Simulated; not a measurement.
**Single-point calculation of Se₃**

The run: single-point calculation of Se₃, multiplicity 3. Method and program: UKS PBE0-D4/def2-TZVP.

The geometry comes from this level: r2SCAN-D4/def2-TZVP.

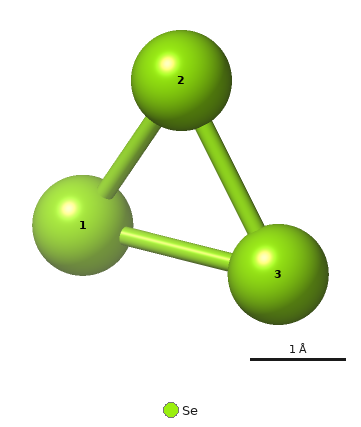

The structure (ball-and-stick view, seen at a tilt; atoms are numbered from 1 in the order of the input). Bond lengths as drawn: Se–Se 2.29 to 2.44 Å.

### Results in brief

| quantity | value |
| --- | --- |
| outcome | converged |
| total energy | −196024.7379 eV |
| mean-field energy | −196024.6234 eV |
| dispersion energy | −0.1145 eV |
| ⟨S²⟩ | 2.013 |
| SCF solution under orbital rotations | stable |
| HOMO (either spin) | −4.71 eV |
| LUMO (either spin) | −4.45 eV |
| hardware | 4 threads of Arm Neoverse V1, 23 GiB of memory available, shared host |
| wall time | 9 s (CPU time 30 s) |
| peak memory | 0.58 GiB |

### Input file
```yaml
crystal:
  periodic: [false, false, false]
  atoms:
    - {symbol: Se, position_ang: [-0.615873, 1.236185, 0.001548]}
    - {symbol: Se, position_ang: [1.289000, -0.031838, -0.027706]}
    - {symbol: Se, position_ang: [-0.673137, -1.204347, 0.026157]}
basis:
  gaussian: {orbitals: def2-TZVP}
magnetization: {spin_polarized: true, initial_magnetization: 2}
hamiltonian: {xc: pbe0, dispersion: d4}
scf: {omitted_lower_state_checks: [starts]}
output: {orbitals: {seedname: orbitals}}
```

Command:
```bash
dft run in.yaml --threads 4 --pin off --events-out ev --progress --plain --max-ram 3916MiB
```

### What the program printed
```
Functional definition: PBE0
  name "PBE0"
  cite "Adamo & Barone, J. Chem. Phys. 110, 6158 (1999) doi:10.1063/1.478522"
  cite "Perdew, Burke & Ernzerhof, Phys. Rev. Lett. 77, 3865 (1996) doi:10.1103/PhysRevLett.77.3865"
  parent pbe
  parameter a = 0.25
  parameter kappa = 0.804
  parameter beta = 0.06672455060314922
  exchange = (1 - a)*pbe_x(kappa = kappa, mu = beta*pi^2/3) + a*exact_x
  correlation = pbe_c(beta = beta)
these checks for a lower state are left out or cut short: starts
985 factors; integrals over basis functions are off by at most 9.7e-4 eV
mean field evaluation 1: about -196023.6589 eV, gradient 1.2e1 eV
mean field evaluation 2: about -196020.8600 eV, gradient 2.5e1 eV
mean field evaluation 4: about -196024.5032 eV, gradient 6.3e-1 eV
mean field evaluation 8: about -196024.6212 eV, gradient 2.9e-1 eV
mean field evaluation 16: about -196024.6234 eV, gradient 6.6e-3 eV
mean field evaluation 32: about -196024.6234 eV, gradient 3.5e-5 eV
mean field -196024.62340663 eV, -7203.7720399316 hartree, gradient 7.8e-6 eV, S^2 2.013318; 0 other end points of the search recorded, 0 dependent functions left out
reference -196024.62342790 eV, -7203.7720407134 hartree; 52, 50 occupied and 92, 94 virtual orbitals, 985 factors
Total energy: -196024.73790406 eV, -7203.7762476348 hartree
Checks for a lower state left out: starts
```

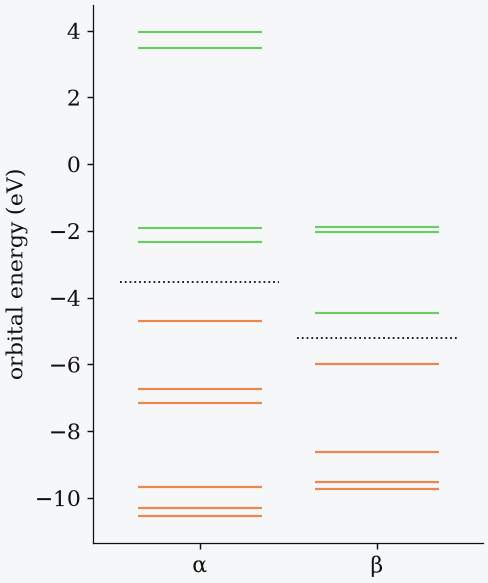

Orbital energies near the frontier for α and β spins; the dotted line parts filled from empty levels, and levels within 0.02 eV of each other stand side by side. α: highest filled −4.71 eV, lowest empty −2.34 eV, 2.37 eV apart; β: highest filled −5.99 eV, lowest empty −4.45 eV, 1.54 eV apart.
